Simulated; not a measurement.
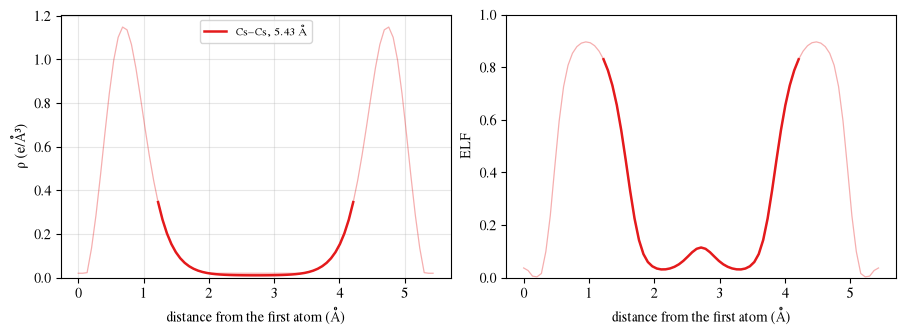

Cs (slab). Valence pseudo-density and ELF along straight lines between neighbouring atoms. Thin, pale parts lie inside the atomic spheres.

These are results of DFT r2SCAN, scalar-relativistic, plane waves, PAW, not measurements.

In a PAW calculation such maps are meaningful between the atoms, not at the nuclei.

Input

```
crystal:
  lattice:
    - [5.4336326037, 0.0, 0.0]
    - [-1.8112108679, 5.1228779474, 0.0]
    - [0.0, 0.0, 21.4365424429]
  atoms:
    - { symbol: Cs, position: [0.5, 0.5, 0.3965191692] }
    - { symbol: Cs, position: [0.0, 0.0, 0.6034808308] }
basis:
  ecutwfc: 500
kpoints:
  mp_grid: { grid: [6, 6, 1] }
hamiltonian:
  xc: r2scan
scf:
  occupations: { method: gaussian, width: 0.1 }
output:
  forces: true
  eigenvalues: true
  write_density: true
  write_potential: true
  elf: true
  volumetric_format: npy
relax:
  adjacent_minimum: "off"
  f_tol: 0.03
  max_steps: 70
  constraints: [{ sites: [0] }]
efield:
  axis: 3
  dipole_correction: true
  ramp_width: 0.04
```

Launched as:

```sh
dft run input.yaml --threads 1 --pin off --max-ram 3072MiB --backend cpu --events-out ev --progress --plain --runs-dir out
```

The fields are those of the relaxed geometry.

### What can be read from the curves?

Cs–Cs (5.43 Å): the density is about 0.01 e/Å³ at the midpoint; the ELF is about 0.10 at the midpoint: no localised pair shows between them.

The r2SCAN relaxation behind this (2 atoms in its input) took 68 s (wall time) on one thread (processor not recorded). The program was a development build.
